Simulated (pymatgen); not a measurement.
# Simulated neutron powder pattern of LaInO₃

LaInO₃, orthorhombic, space group Pnma (No. 62); a = 5.940 Å, b = 8.216 Å and c = 5.723 Å. The neutron powder pattern was calculated from the crystal structure from 1° to 30° for neutrons of 1.1545 Å (kinematic theory, the nuclei alone scatter, B factors of 0.5 to 0.9 Å²). Lines under 0.5 % of the strongest are left out.

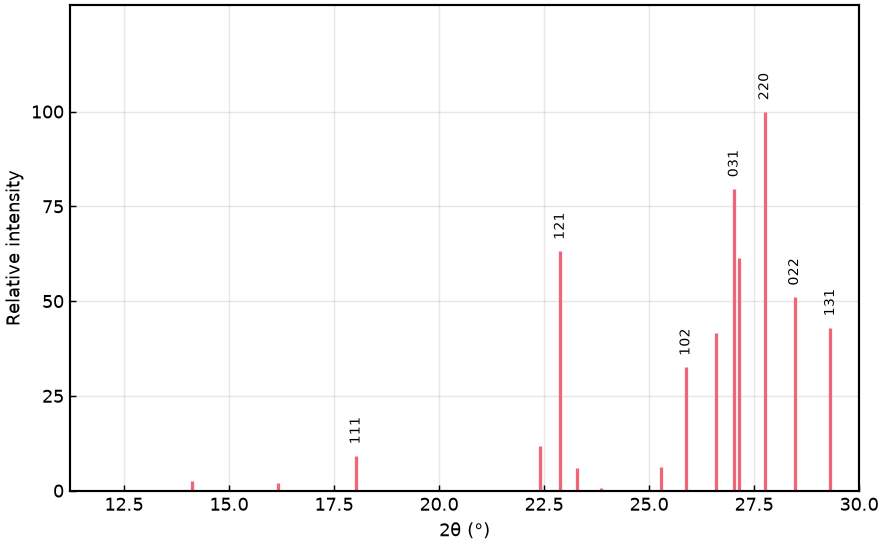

The strongest line is (220) at 2θ = 27.75°, which by Bragg's law belongs to a spacing of 2.407 Å. The next strongest, (031) at 27.03°, reaches 80 % of it. The first line, (011) at 14.12°, comes from the widest-spaced planes that reflect noticeably, 4.696 Å apart. Eight lines reach a fifth of the strongest: (121), (102), (211), (031), (112), (220), (022) and (131).

The nine strongest lines:

```
2θ (°)  d (Å)  hkl  planes  relative intensity
 22.41  2.970  200       2                  12
 22.89  2.909  121       8                  63
 25.88  2.578  102       4                  33
 26.59  2.510  211       8                  42
 27.03  2.470  031       4                  80
 27.15  2.460  112       8                  61
 27.75  2.407  220       4                 100
 28.46  2.348  022       4                  51
 29.32  2.281  131       8                  43
```

Run time: 1.3 s on 1 thread of Arm Neoverse V2, shared host (pymatgen, neutron powder pattern, LaInO3).
